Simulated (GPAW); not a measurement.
# Bands of HfO₂ along high-symmetry lines

HfO₂ (space group P4₂/nmc, No. 137), a = 3.558 Å and c = 5.172 Å. These bands were calculated in GPAW with the PBEsol functional (a plane-wave cutoff of 500 eV and 8 × 8 × 6 k-points). Dots are the computed points. Zero is the top of the valence band.

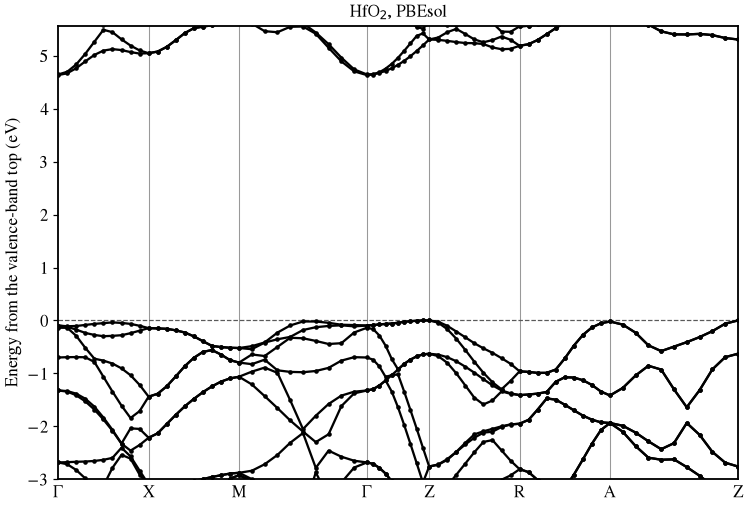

**Where on the path does the valence band peak?** At Z.

**Where is the bottom of the conduction band?** At Γ.

**Is the gap on this path direct, and how large is it?** Indirect, 4.63 eV; the smallest vertical gap is 4.73 eV.

Gaps from PBEsol tend to fall short of measured ones, often by a third or more. The run leaves out spin–orbit coupling, which for Hf splits and shifts bands noticeably. Pure HfO₂ takes this form only at high temperature.

Cost of the run (GPAW, SCF and bands, PBEsol, HfO2, 6 atoms, k-mesh 8×8×6, cutoff 500 eV, dense mesh 10×10×8): 54 s of wall time on 4 MPI ranks of Intel Xeon Platinum 8375C at 2.90GHz (Ice Lake), shared host.
